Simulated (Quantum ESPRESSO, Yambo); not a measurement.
# TePb (Fm-3m): Bethe-Salpeter spectra with Yambo, part 2 of 3

Aim: the absorption spectrum of TePb (Fm-3m) with electron-hole interaction, and what each part of the kernel does.

Quantum ESPRESSO 7.5 and Yambo 5.3.0; PBE and many-body steps on it, plane waves. Known limits of the many-body steps: not at the basis limit; model gap, bands may invert with spin-orbit coupling; mesh may overstate the screening; no spin-orbit coupling; coarse k mesh; bindings not settled in the k mesh.

So far. Step 4 (Screening and self-energy, 4×4×4 mesh, 176 bands …): The gap on the mesh goes from 0.74 eV to 0.90 eV, a correction of +0.17 eV. Step 5 (Excitons): The lowest state lies at 0.868 eV, 0.034 eV under the direct gap.

## 6. Levels from G0W0

This step: Bethe-Salpeter equation on PBE with G0W0 levels, plane waves, norm-conserving pseudopotentials.

bse4.in reads:

```
optics
bss
bse
em1s
dipoles
rim_cut
RandQpts= 1000000
RandGvec= 1 RL
Chimod= "HARTREE"
BSKmod= "SEX"
BSEmod= "resonant"
BSSmod= "d"
BSENGexx= 30 Ry
BSENGBlk= 6 Ry
% BSEQptR
 1 | 1 |
%
% BSEBands
 21 | 29 |
%
% BEnRange
 0 | 4 | eV
%
% BDmRange
 0.1 | 0.1 | eV
%
BEnSteps= 81
% BLongDir
 1 | 0 | 0 |
%
% BndsRnXs
 1 | 94 |
%
NGsBlkXs= 6 Ry
% LongDrXs
 1 | 1 | 1 |
%
KfnQPdb= "E < ./gw1/ndb.QP"
WRbsWF
```

Command:

```console
$ OMP_NUM_THREADS=1 mpirun -n 4 yambo -F bse4.in -J bse4,bse3_W -C bse4 > bse4.log
```

Log:

```text
 Yambo, version 5.3.0

 [02] CORE Variables Setup
 =========================

  [... cell, symmetries and grids as in the set-up ...]

  [02.05] Energies & Occupations
  ==============================

  [X] === General ===
  [X] Electronic Temperature                        :  0.000000  0.000000 [eV K]
  [X] Bosonic    Temperature                        :  0.000000  0.000000 [eV K]
  [X] Finite Temperature mode                       : no
  [X] El. density                                   :  0.68189E+24 [cm-3]
  [X] Fermi Level                                   :  10.58492 [eV]

  [X] === Gaps and Widths ===
  [X] Conduction Band Min                           :  0.737770 [eV]
  [X] Valence Band Max                              :  0.000000 [eV]
  [X] Filled Bands                                  :  23
  [X] Empty Bands                                   :   24  176
  [X] Direct Gap                                    :  0.737770 [eV]
  [X] Direct Gap localized at k                     :  3
  [X] Indirect Gap                                  :  0.737770 [eV]
  [X] Indirect Gap between kpts                     :  3  3
  [X] Last valence band width                       :  2.797112 [eV]
  [X] 1st conduction band width                     :  3.341498 [eV]

 [03] Transferred momenta grid and indexing
 ==========================================

 IBZ Q-points                                      :   8
 BZ  Q-points                                      :   64

 K/Q-points units:
 rlu = crystal or reduced units; cc = cartesian coordinates; iku = interal k-units

 Q [1]          [rlu]:  0.000000  0.000000  0.000000
 Q [2]          [rlu]:  0.12654E-17  0.12654E-17  0.25000
 Q [3]          [rlu]: -0.25308E-17 -0.25308E-17 -0.50000
[...]
[K+QP] === Gaps and Widths ===
  [K+QP] Conduction Band Min                        :  0.903133 [eV]
  [K+QP] Valence Band Max                           :  0.000000 [eV]
  [K+QP] Filled Bands                               :  23
  [K+QP] Empty Bands                                :   24  176
  [K+QP] Direct Gap                                 :  0.903133 [eV]
  [K+QP] Direct Gap localized at k                  :  3
  [K+QP] Indirect Gap                               :  0.903133 [eV]
  [K+QP] Indirect Gap between kpts                  :  3  3
  [K+QP] Last valence band width                    :  3.075604 [eV]
  [K+QP] 1st conduction band width                  :  3.510190 [eV]

  [coarse-grid] Minimum Bare Gap        [ev]:  0.737770
  [coarse-grid] Minimum Gap Correction  [ev]:  0.165364

  Eqp @ K [1]
  -159.0606 -139.8237 -109.0836 -109.0836 -109.0836  -81.5093  -81.5093  -81.5093
  -36.34809 -36.34809 -36.34300 -36.34300 -36.34300 -16.91089 -16.91089 -16.90256
  -16.90256 -16.90256 -12.20315  -5.78617  -1.52856  -1.52859  -1.52859   4.41332
[...]
Eqp @ K [2]
[...]
Eqp @ K [3]
[...]
Eqp @ K [4]
[...]
Eqp @ K [5]
[...]
[... 2 further k-points ...]
  Eqp @ K [8]
[...]
12.27730  14.79784  16.05331  17.05365  17.06471  17.06471  17.83325  18.12498
   18.98847  19.32349  19.32349  19.58616  21.02713  21.02713  23.47493  23.47493

 [06] Dipoles
 ============

  [06.01] Setup: observables and procedures
  =========================================

  [WARNING] [r,Vnl^pseudo] included in position and velocity dipoles.

  [WARNING] In case H contains other non local terms, these are neglected

 [07] Static Dielectric Matrix
 =============================

    [08.01.05.02] Main kernel loop
    ==============================

    [08.01.05.03] Wave-Function Phases
    ==================================

    [BSE] WF phases found       :  46.93287 [o/o]

   [08.01.06] BSE solver(s) @q1
   ============================

   [08.01.07] Diago Solver @q1
   ===========================

 [11] Game Over & Game summary
```

Hardware: 4 MPI ranks of Intel Xeon 6975P-C (Granite Rapids), shared host.

This step gave:

```yaml
transitions_in_the_window: 1152
direct_gap_of_the_transition_levels: 0.9031 eV
lowest_state: 0.8687 eV
first_strong_exciton_over_a_fiftieth_of_the_strongest_listed: 0.8705 eV
binding_of_the_lowest_state_below_the_direct_gap: 0.03439 eV
coulomb_term_of_one_mesh_cell: 0.06606 eV
```

The binding is 0.52 times the screened Coulomb term of one mesh cell (0.07 eV), so it is not shown settled.

The lowest state lies at 0.869 eV, 0.034 eV under the direct gap.

The ε₂ has structure finer than the step of the table below, so its rows give means over 0.25 eV, whole bins alone (the curve runs from 0 to 4 eV). Peaks (eV: height): BSE 1.400: 104, 1.900: 67.6, 2.300: 76.0; no electron-hole interaction 1.450: 94.9, 1.950: 54.9, 2.350: 67.6, 3.200: 30.3.

Field along x; broadening 0.1 eV; transition window only. Limits: finite bands, cutoff and mesh; mesh may overstate the screening; no spin-orbit coupling; exciton not shown settled in the k mesh. Table of ε₂ by photon energy; means over each step:

| photon energy (eV) | BSE | no electron-hole interaction |
| --- | --- | --- |
| 0.25 | 1.77 | 1.44 |
| 0.50 | 3.32 | 2.51 |
| 0.75 | 12.0 | 7.99 |
| 1.00 | 16.6 | 13.5 |
| 1.25 | 49.1 | 27.9 |
| 1.50 | 57.4 | 64.1 |
| 1.75 | 35.6 | 24.9 |
| 2.00 | 44.8 | 41.6 |
| 2.25 | 58.4 | 43.7 |
| 2.50 | 46.8 | 59.8 |
| 2.75 | 17.9 | 34.5 |
| 3.00 | 15.0 | 16.7 |
| 3.25 | 15.8 | 24.6 |
| 3.50 | 6.97 | 10.5 |
| 3.75 | 5.11 | 7.55 |

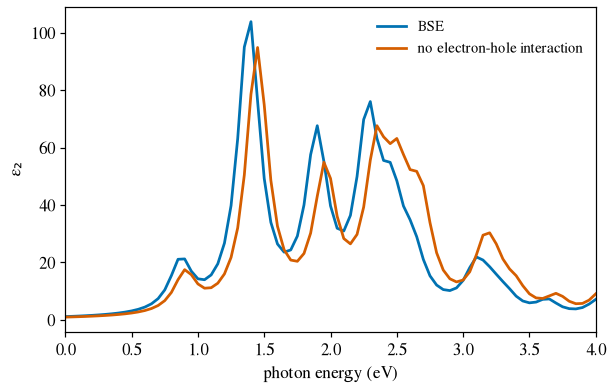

ε₂ against photon energy.

The program warns that the window of bands cuts a degenerate level, which breaks the symmetry of states and spectrum.

## 7. Triplet (no exchange term)

This step: Bethe-Salpeter equation on PBE with a scissors shift, plane waves, norm-conserving pseudopotentials.

bse5.in, as its differences from bse4.in of step 6:

```diff
@@ -12,3 +12,3 @@
 BSSmod= "d"
-BSENGexx= 30 Ry
+BSENGexx= 1 RL
 BSENGBlk= 6 Ry
@@ -37,3 +37,5 @@
 %
-KfnQPdb= "E < ./gw1/ndb.QP"
+% KfnQP_E
+ 0.165 | 1.0 | 1.0 |
+%
 WRbsWF
```

Command:

```console
$ OMP_NUM_THREADS=1 mpirun -n 4 yambo -F bse5.in -J bse5,bse3_W -C bse5 > bse5.log
```

Log:

```text
 Yambo, version 5.3.0

 [02] CORE Variables Setup
 =========================

  [... cell, symmetries and grids as in the set-up ...]

  [02.05] Energies & Occupations
  ==============================

  [X] === General ===
  [X] Electronic Temperature                        :  0.000000  0.000000 [eV K]
  [X] Bosonic    Temperature                        :  0.000000  0.000000 [eV K]
  [X] Finite Temperature mode                       : no
  [X] El. density                                   :  0.68189E+24 [cm-3]
  [X] Fermi Level                                   :  10.58492 [eV]

  [X] === Gaps and Widths ===
  [X] Conduction Band Min                           :  0.737770 [eV]
  [X] Valence Band Max                              :  0.000000 [eV]
  [X] Filled Bands                                  :  23
  [X] Empty Bands                                   :   24  176
  [X] Direct Gap                                    :  0.737770 [eV]
  [X] Direct Gap localized at k                     :  3
  [X] Indirect Gap                                  :  0.737770 [eV]
  [X] Indirect Gap between kpts                     :  3  3
  [X] Last valence band width                       :  2.797112 [eV]
  [X] 1st conduction band width                     :  3.341498 [eV]

 [03] Transferred momenta grid and indexing
 ==========================================

 IBZ Q-points                                      :   8
 BZ  Q-points                                      :   64

 K/Q-points units:
 rlu = crystal or reduced units; cc = cartesian coordinates; iku = interal k-units

 Q [1]          [rlu]:  0.000000  0.000000  0.000000
 Q [2]          [rlu]:  0.12654E-17  0.12654E-17  0.25000
 Q [3]          [rlu]: -0.25308E-17 -0.25308E-17 -0.50000
[...]
[K+QP] === Gaps and Widths ===
  [K+QP] Conduction Band Min                        :  0.902770 [eV]
  [K+QP] Valence Band Max                           :  0.000000 [eV]
  [K+QP] Filled Bands                               :  23
  [K+QP] Empty Bands                                :   24  176
  [K+QP] Direct Gap                                 :  0.902770 [eV]
  [K+QP] Direct Gap localized at k                  :  3
  [K+QP] Indirect Gap                               :  0.902770 [eV]
  [K+QP] Indirect Gap between kpts                  :  3  3
  [K+QP] Last valence band width                    :  2.797112 [eV]
  [K+QP] 1st conduction band width                  :  3.341498 [eV]

  [coarse-grid] Minimum Bare Gap        [ev]:  0.737770
  [coarse-grid] Minimum Gap Correction  [ev]:  0.165000

  Eqp @ K [1]
  -158.8776 -139.6408 -108.9006 -108.9006 -108.9006  -81.3263  -81.3263  -81.3263
  -36.16511 -36.16511 -36.16002 -36.16002 -36.16002 -16.72790 -16.72790 -16.71958
  -16.71958 -16.71958 -12.02017  -5.60319  -1.34558  -1.34558  -1.34558   4.24427
[...]
Eqp @ K [2]
[...]
Eqp @ K [3]
[...]
Eqp @ K [4]
[...]
Eqp @ K [5]
[...]
[... 2 further k-points ...]
  Eqp @ K [8]
[...]
12.08767  14.60821  15.86368  16.86403  16.87508  16.87508  17.64363  17.93536
   18.79885  19.13386  19.13386  19.39654  20.83751  20.83751  23.28531  23.28531

 [06] Dipoles
 ============

  [06.01] Setup: observables and procedures
  =========================================

  [WARNING] [r,Vnl^pseudo] included in position and velocity dipoles.

  [WARNING] In case H contains other non local terms, these are neglected

 [07] Static Dielectric Matrix
 =============================

    [08.01.05.02] Main kernel loop
    ==============================

    [08.01.05.03] Wave-Function Phases
    ==================================

    [BSE] WF phases found       :  46.93287 [o/o]

   [08.01.06] BSE solver(s) @q1
   ============================

   [08.01.07] Diago Solver @q1
   ===========================

 [11] Game Over & Game summary
```

The lowest triplet lies at 0.841 eV; without spin-orbit coupling triplets are dark, so no spectrum is read.

The program warns that the window of bands cuts a degenerate level, which breaks the symmetry of states and spectrum.

## 8. Beyond Tamm-Dancoff

bse6.in, as its differences from bse5.in of step 7:

```diff
@@ -10,5 +10,5 @@
 BSKmod= "SEX"
-BSEmod= "resonant"
+BSEmod= "coupling"
 BSSmod= "d"
-BSENGexx= 1 RL
+BSENGexx= 30 Ry
 BSENGBlk= 6 Ry
```

Command:

```console
$ OMP_NUM_THREADS=1 mpirun -n 4 yambo -F bse6.in -J bse6,bse3_W -C bse6 > bse6.log
```

Log:

```text
 Yambo, version 5.3.0

 [02] CORE Variables Setup
 =========================

  [... cell, symmetries and grids as in the set-up ...]

  [02.05] Energies & Occupations
  ==============================

  [X] === General ===
  [X] Electronic Temperature                        :  0.000000  0.000000 [eV K]
  [X] Bosonic    Temperature                        :  0.000000  0.000000 [eV K]
  [X] Finite Temperature mode                       : no
  [X] El. density                                   :  0.68189E+24 [cm-3]
[...]
=========================================

  [WARNING] [r,Vnl^pseudo] included in position and velocity dipoles.

  [WARNING] In case H contains other non local terms, these are neglected

 [07] Static Dielectric Matrix
 =============================

    [08.01.05.02] Main kernel loop
    ==============================

    [08.01.05.03] Wave-Function Phases
    ==================================

    [BSE] WF phases found       :  46.93287 [o/o]

   [08.01.06] BSE solver(s) @q1
   ============================

   [08.01.07] Diago Solver @q1
   ===========================

   [WARNING] Parallel non-herm diag not yet implemented. Switching to LK

 [11] Game Over & Game summary
```

Hardware: 4 MPI ranks.

Numbers from this step:

- transitions in the window: 1152
- direct gap of the transition levels: 0.9028 eV
- lowest state: 0.8665 eV
- first strong exciton (over a fiftieth of the strongest listed): 0.8673 eV
- binding of the lowest state below the direct gap: 0.03626 eV
- Coulomb term of one mesh cell: 0.06606 eV

The binding is 0.55 times the screened Coulomb term of one mesh cell (0.07 eV), so it is not shown settled.

The lowest state lies at 0.867 eV, 0.036 eV under the direct gap.

The program warns that the window of bands cuts a degenerate level, which breaks the symmetry of states and spectrum.

## 9. Finite momentum (q 2)

bse7.in, as its differences from bse6.in of step 8:

```diff
@@ -10,3 +10,3 @@
 BSKmod= "SEX"
-BSEmod= "coupling"
+BSEmod= "resonant"
 BSSmod= "d"
@@ -15,3 +15,3 @@
 % BSEQptR
- 1 | 1 |
+ 2 | 2 |
 %
```

Command:

```console
$ OMP_NUM_THREADS=1 mpirun -n 4 yambo -F bse7.in -J bse7,bse3_W -C bse7 > bse7.log
```

Log:

```text
 Yambo, version 5.3.0

 [02] CORE Variables Setup
 =========================

  [... cell, symmetries and grids as in the set-up ...]

  [02.05] Energies & Occupations
  ==============================

  [X] === General ===
  [X] Electronic Temperature                        :  0.000000  0.000000 [eV K]
  [X] Bosonic    Temperature                        :  0.000000  0.000000 [eV K]
  [X] Finite Temperature mode                       : no
  [X] El. density                                   :  0.68189E+24 [cm-3]
[...]
[06] Dipoles
 ============

  [06.01] Setup: observables and procedures
  =========================================

  [WARNING] [r,Vnl^pseudo] included in position and velocity dipoles.

  [WARNING] In case H contains other non local terms, these are neglected

 [07] Static Dielectric Matrix
 =============================

    [08.01.05.02] Main kernel loop
    ==============================

    [08.01.05.03] Wave-Function Phases
    ==================================

    [BSE] WF phases found       :  46.93287 [o/o]

   [08.01.06] BSE solver(s) @q2
   ============================

   [08.01.07] Diago Solver @q2
   ===========================

 [11] Game Over & Game summary
```

This step gave:

* transitions in the window: 1152
* lowest state: 1.520 eV
* first strong exciton (over a fiftieth of the strongest listed): 1.520 eV

The lowest state lies at 1.520 eV.

The ε₂ has structure finer than the step of the table below, so its rows give means over 0.2 eV, whole bins alone (the curve runs from 0 to 4 eV). Peaks (eV: height): BSE 3.60: 38; no electron-hole interaction 3.70: 33.6.

Longitudinal response along q; broadening 0.1 eV; transition window only; momentum transfer q number 2. Limits: finite bands, cutoff and mesh; mesh may overstate the screening; no spin-orbit coupling; exciton not shown settled in the k mesh. The ε₂ by photon energy; means over each step:

| photon energy (eV) | BSE | no electron-hole interaction |
| --- | --- | --- |
| 0.2 | 0.160 | 0.132 |
| 0.4 | 0.185 | 0.150 |
| 0.6 | 0.218 | 0.174 |
| 0.8 | 0.263 | 0.205 |
| 1.0 | 0.334 | 0.250 |
| 1.2 | 0.480 | 0.331 |
| 1.4 | 1.09 | 0.604 |
| 1.6 | 1.44 | 1.00 |
| 1.8 | 1.02 | 0.712 |
| 2.0 | 1.54 | 0.952 |
| 2.2 | 3.90 | 2.07 |
| 2.4 | 9.51 | 5.29 |
| 2.6 | 10.0 | 6.91 |
| 2.8 | 14.0 | 7.92 |
| 3.0 | 15.3 | 10.6 |
| 3.2 | 19.4 | 12.4 |
| 3.4 | 21.7 | 14.2 |
| 3.6 | 34.0 | 23.0 |
| 3.8 | 28.9 | 30.6 |

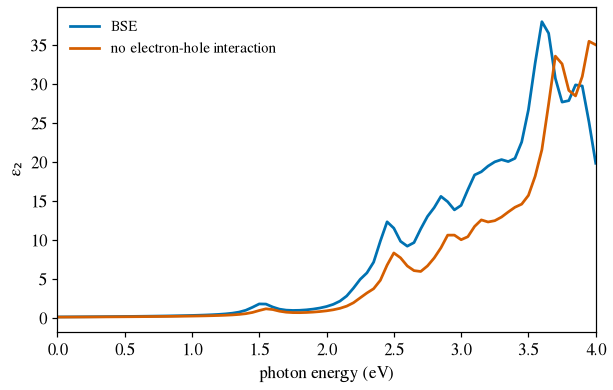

ε₂, plotted against photon energy.

The program warns that the window of bands cuts a degenerate level, which breaks the symmetry of states and spectrum.

## 10. Finite momentum (q 3)

bse8.in, as its differences from bse7.in of step 9:

```diff
@@ -15,3 +15,3 @@
 % BSEQptR
- 2 | 2 |
+ 3 | 3 |
 %
```

Command:

```console
$ OMP_NUM_THREADS=1 mpirun -n 4 yambo -F bse8.in -J bse8,bse3_W -C bse8 > bse8.log
```

Log:

```text
 Yambo, version 5.3.0

 [02] CORE Variables Setup
 =========================

  [... cell, symmetries and grids as in the set-up ...]

  [02.05] Energies & Occupations
  ==============================

  [X] === General ===
  [X] Electronic Temperature                        :  0.000000  0.000000 [eV K]
  [X] Bosonic    Temperature                        :  0.000000  0.000000 [eV K]
  [X] Finite Temperature mode                       : no
  [X] El. density                                   :  0.68189E+24 [cm-3]
[...]
[06] Dipoles
 ============

  [06.01] Setup: observables and procedures
  =========================================

  [WARNING] [r,Vnl^pseudo] included in position and velocity dipoles.

  [WARNING] In case H contains other non local terms, these are neglected

 [07] Static Dielectric Matrix
 =============================

    [08.01.05.02] Main kernel loop
    ==============================

    [08.01.05.03] Wave-Function Phases
    ==================================

    [BSE] WF phases found       :  46.93287 [o/o]

   [08.01.06] BSE solver(s) @q3
   ============================

   [08.01.07] Diago Solver @q3
   ===========================

 [11] Game Over & Game summary
```

Numbers from this step:

- transitions in the window: 1152
- lowest state: 2.155 eV
- first strong exciton (over a fiftieth of the strongest listed): 2.155 eV

The lowest state lies at 2.155 eV.

The program warns that the window of bands cuts a degenerate level, which breaks the symmetry of states and spectrum.

## 11. RPA with local fields (no direct term)

bse9.in reads:

```
optics
bss
bse
em1s
dipoles
rim_cut
RandQpts= 1000000
RandGvec= 1 RL
Chimod= "HARTREE"
BSKmod= "HARTREE"
BSEmod= "resonant"
BSSmod= "h"
BSENGexx= 30 Ry
BSENGBlk= 6 Ry
% BSEQptR
 1 | 1 |
%
% BSEBands
 21 | 30 |
%
% BEnRange
 0 | 6 | eV
%
% BDmRange
 0.1 | 0.1 | eV
%
BEnSteps= 121
% BLongDir
 1 | 0 | 0 |
%
% BndsRnXs
 1 | 94 |
%
NGsBlkXs= 6 Ry
% LongDrXs
 1 | 1 | 1 |
%
% KfnQP_E
 0.165 | 1.0 | 1.0 |
%
BSHayTrs= -0.02
```

Command:

```console
$ OMP_NUM_THREADS=1 mpirun -n 4 yambo -F bse9.in -J bse9,bse3_W -C bse9 > bse9.log
```

Log:

```text
 Yambo, version 5.3.0

 [02] CORE Variables Setup
 =========================

  [... cell, symmetries and grids as in the set-up ...]

  [02.05] Energies & Occupations
  ==============================

  [X] === General ===
  [X] Electronic Temperature                        :  0.000000  0.000000 [eV K]
  [X] Bosonic    Temperature                        :  0.000000  0.000000 [eV K]
  [X] Finite Temperature mode                       : no
  [X] El. density                                   :  0.68189E+24 [cm-3]
[...]
[BSE] Exchange components :  1291

   [08.01.06] Main kernel loop
   ===========================

  [08.02] BSE solver(s) @q1
  =========================

  [08.03] Haydock Solver in the optics basis @q1 using the hermitian scheme
  =========================================================================

  Accuracy (requested)      : -0.020000 [o/o]

  [WARNING] [EPS_extend] Possible inaccuracy in the EPS prolungation

  [WARNING] [EPS_extend] Possible inaccuracy in the EPS prolungation

  [WARNING] [EPS_extend] Possible inaccuracy in the EPS prolungation

  [WARNING] [EPS_extend] Possible inaccuracy in the EPS prolungation
  Iterations                :   48

 [11] Game Over & Game summary
```

Numbers from this step:

| Quantity | Value |
| --- | --- |
| transitions in the window | 1344 |
| direct gap of the transition levels | 0.9028 eV |

The ε₂ has structure finer than the step of the table below, so its rows give means over 0.25 eV, whole bins alone (the curve runs from 0 to 6 eV). Peaks (eV: height): BSE 1.450: 95.7, 1.800: 55.0, 2.200: 56.9; no electron-hole interaction 1.450: 96.7, 1.800: 58.1, 2.200: 70.0.

Field along x; broadening 0.1 eV; transition window only. Limits: finite bands, cutoff and mesh; mesh may overstate the screening; no spin-orbit coupling. The ε₂ by photon energy; means over each step:

| photon energy (eV) | BSE | no electron-hole interaction |
| --- | --- | --- |
| 0.25 | 1.44 | 1.52 |
| 0.50 | 2.45 | 2.65 |
| 0.75 | 7.14 | 8.25 |
| 1.00 | 14.3 | 14.0 |
| 1.25 | 26.6 | 30.0 |
| 1.50 | 68.1 | 67.5 |
| 1.75 | 43.9 | 46.4 |
| 2.00 | 29.2 | 32.7 |
| 2.25 | 53.0 | 62.6 |
| 2.50 | 45.7 | 44.6 |
| 2.75 | 25.5 | 23.9 |
| 3.00 | 25.3 | 24.5 |
| 3.25 | 15.6 | 12.5 |
| 3.50 | 10.1 | 8.80 |
| 3.75 | 7.81 | 8.21 |
| 4.00 | 7.17 | 4.86 |
| 4.25 | 4.59 | 3.46 |
| 4.50 | 1.52 | 1.31 |
| 4.75 | 0.987 | 0.955 |
| 5.00 | 0.953 | 1.03 |
| 5.25 | 1.58 | 2.23 |
| 5.50 | 4.67 | 5.50 |
| 5.75 | 3.57 | 3.36 |

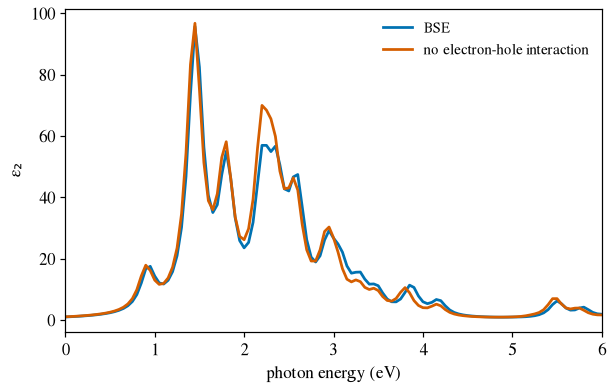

ε₂ against photon energy.

[end of part 2 of 3]

[Paths, hosts, dates, memory and timing lines, banners, echoed tables and standing remarks are left out of the program output.]

[Logs are printed without paths, hosts, clocks, repeated set-up lines and the standing remarks that a program may print on its own settings, such as how far it seeks lower states.]

[Runs of the session that timed out or met a known fault of the program may be left out.]

[Hosts, paths, dates, database ids (printed as entryN), source tags and the programs' standing remarks are cut or masked in the printed files.]
